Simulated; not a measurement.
# AlPO₄: the ²⁷Al central transition at 9.4 and 18.8 T

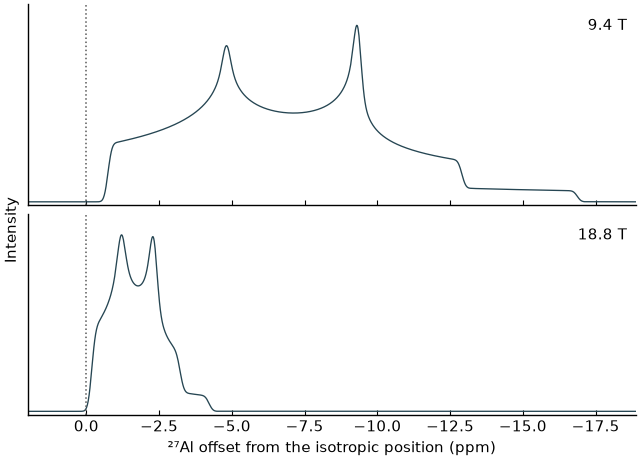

AlPO₄, trigonal, space group P3₁21 (No. 152). The field gradients at the nuclei come from a PBEsol calculation by the program. ²⁷Al has spin 5/2. Drawn is its central transition under fast spinning, to second order in the quadrupolar coupling, with 0.25 ppm of broadening; dotted lines mark the isotropic shift.

```
site                neighbours  atoms in the computed cell  C_Q (MHz)     η
  Al  four O at 1.74 to 1.75 Å                           3       3.45  0.44
```

The steps and horns of the line aren't separate sites; they belong to crystallites turned differently against the field. The second-order effect pulls the line to the right of its isotropic position, the centre of gravity of Al by 7.0 ppm at 9.4 T and by 1.7 ppm at 18.8 T. In ppm it falls with the square of the field, so the width shrinks by the same factor, 4.0. NMR of AlPO₄ has been measured on another structure (R3̄).

Run time: 1.4 s on 8 threads of Arm Neoverse V1, shared host (SCF and fields at the nuclei, PBEsol, AlPO4, 18 atoms, k-mesh 4×4×2, cutoff 420 eV).
